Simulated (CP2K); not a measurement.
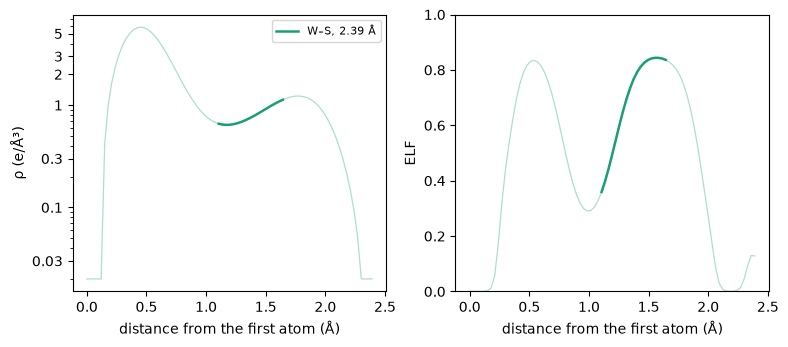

Figure. WS2 (slab). Valence charge density (pseudo) and ELF along straight lines between neighbouring atoms. Thin, pale parts lie inside the atomic spheres.

Not relaxed (largest force 0.9 eV/Å).

The calculation used CP2K 2026.2, Kohn-Sham DFT of a periodic cell, PBE, GTH-PBE with ccGRB-D basis.

In a pseudopotential calculation such maps are meaningful between the atoms, not at the nuclei.

The calculation's input:

```
&GLOBAL
  PROJECT ws2_workfunction
  RUN_TYPE ENERGY_FORCE
  PRINT_LEVEL LOW
&END GLOBAL
&FORCE_EVAL
  METHOD QS
  &DFT
    BASIS_SET_FILE_NAME BASIS_ccGRB_UZH
    POTENTIAL_FILE_NAME POTENTIAL_UZH
    SURFACE_DIPOLE_CORRECTION T
    SURF_DIP_DIR Z
    SURF_DIP_POS 0.0
    &MGRID
      CUTOFF 450
      REL_CUTOFF 60
      NGRIDS 4
    &END MGRID
    &QS
      METHOD GPW
      EPS_DEFAULT 1.0E-9
    &END QS
    &KPOINTS
      SCHEME MONKHORST-PACK 7 7 1
      GAMMA_CENTERED T
      SYMMETRY T
      SYMMETRY_BACKEND SPGLIB
    &END KPOINTS
    &SCF
      SCF_GUESS ATOMIC
      EPS_SCF 1.0E-6
      MAX_SCF 100
      ADDED_MOS 24
      CHOLESKY OFF
      EPS_EIGVAL 1.0E-7
      &DIAGONALIZATION ON
        ALGORITHM STANDARD
      &END DIAGONALIZATION
      &MIXING ON
        METHOD BROYDEN_MIXING
        ALPHA 0.2
        BETA 1.5
        NBUFFER 8
      &END MIXING
      &SMEAR ON
        METHOD FERMI_DIRAC
        ELECTRONIC_TEMPERATURE [K] 580.226
      &END SMEAR
    &END SCF
    &XC
      &XC_FUNCTIONAL
        &GGA_X_PBE
        &END GGA_X_PBE
        &GGA_C_PBE
        &END GGA_C_PBE
      &END XC_FUNCTIONAL
    &END XC
    &PRINT
      &KPOINTS ON
      &END KPOINTS
      &MULLIKEN ON
      &END MULLIKEN
      &MO ON
        ENERGIES T
        OCCUPATION_NUMBERS T
        &EACH
          QS_SCF 0
        &END EACH
        ADD_LAST NUMERIC
      &END MO
      &E_DENSITY_CUBE ON
        STRIDE 1
      &END E_DENSITY_CUBE
      &V_HARTREE_CUBE ON
        STRIDE 1
      &END V_HARTREE_CUBE
      &ELF_CUBE ON
        STRIDE 1
      &END ELF_CUBE
    &END PRINT
  &END DFT
  &SUBSYS
    &CELL
      ABC 3.1580007685 3.1580007686 24.2936853070
      ALPHA_BETA_GAMMA 90.0000000000 90.0000000000 119.9999999998
      PERIODIC XYZ
    &END CELL
    &COORD
      SCALED
      S   0.3333333333 0.6666666667 0.3087222011
      W   0.6666666667 0.3333333333 0.3739233342
      S   0.3333333333 0.6666666667 0.4375768918
      S   0.0000000000 0.0000000000 0.5624231082
      W   0.3333333333 0.6666666667 0.6276242413
      S   0.0000000000 0.0000000000 0.6912777989
    &END COORD
    &KIND S
      BASIS_SET ccGRB-D-q6
      POTENTIAL GTH-PBE-q6
    &END KIND
    &KIND W
      BASIS_SET ccGRB-D-q14
      POTENTIAL GTH-PBE-q14
    &END KIND
    &PRINT
      &ATOMIC_COORDINATES ON
      &END ATOMIC_COORDINATES
      &CELL ON
      &END CELL
    &END PRINT
  &END SUBSYS
  &PRINT
    &FORCES ON
    &END FORCES
  &END PRINT
&END FORCE_EVAL
```

Launched as:

```sh
OMP_NUM_THREADS=1 mpirun -n 4 cp2k.psmp -i ws2_workfunction.inp -o ws2_workfunction.out
```

**What can be read from the curves?**

W–S (2.39 Å): ρ at the midpoint is about 0.64 e/Å³; the ELF peaks at about 0.85 in the valence shell of S, 0.8 Å from its nucleus, and is about 0.50 at the midpoint.

The CP2K run behind this took 15 s of wall time on 4 MPI ranks of Arm Neoverse V2. The host was shared with other jobs.
